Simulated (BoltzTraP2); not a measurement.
# CaC₂: S against the chemical potential

CaC₂, tetragonal, space group I4/mmm (No. 139); a = 3.820 Å and c = 6.338 Å. Bands from the unnamed code with PBEsol, interpolated and summed by BoltzTraP2 with a constant relaxation time.

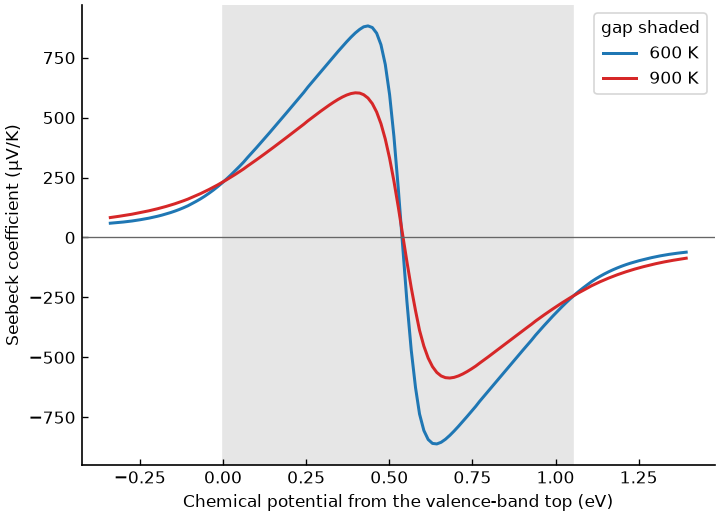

At 600 K S reaches 883 µV/K on the hole side of the gap and −861 µV/K on the electron side. It passes through zero at 0.54 eV, where the parts of holes and electrons cancel, close to the middle of the gap. The rule of Goldsmid and Sharp, E_g ≈ 2e|S|T at the largest |S|, gives 1.06 eV; the gap of these bands is 1.05 eV. PBEsol tends to make gaps too small, and the peaks with them. Whether CaC₂ takes this structure at room conditions isn't tested here.

Values given without a source come from calculations.

Wall times in the study that this comes from, which may hold more runs than are used here (PBEsol, CaC2, 3 atoms), all on 2 threads of Arm Neoverse V2, shared host:

| program | run | k-mesh | cutoff | dense mesh | wall time |
| --- | --- | --- | --- | --- | --- |
| unnamed code | cell relaxation | 10×10×10 | 420 eV | – | 3.3 s |
| unnamed code | SCF, dense-mesh levels and bands, from a saved state | 10×10×10 | 420 eV | 16×16×16 | 5.3 s |
| BoltzTraP2 | BoltzTraP2 interpolation and integration | – | – | 16×16×16 | 4.2 s |
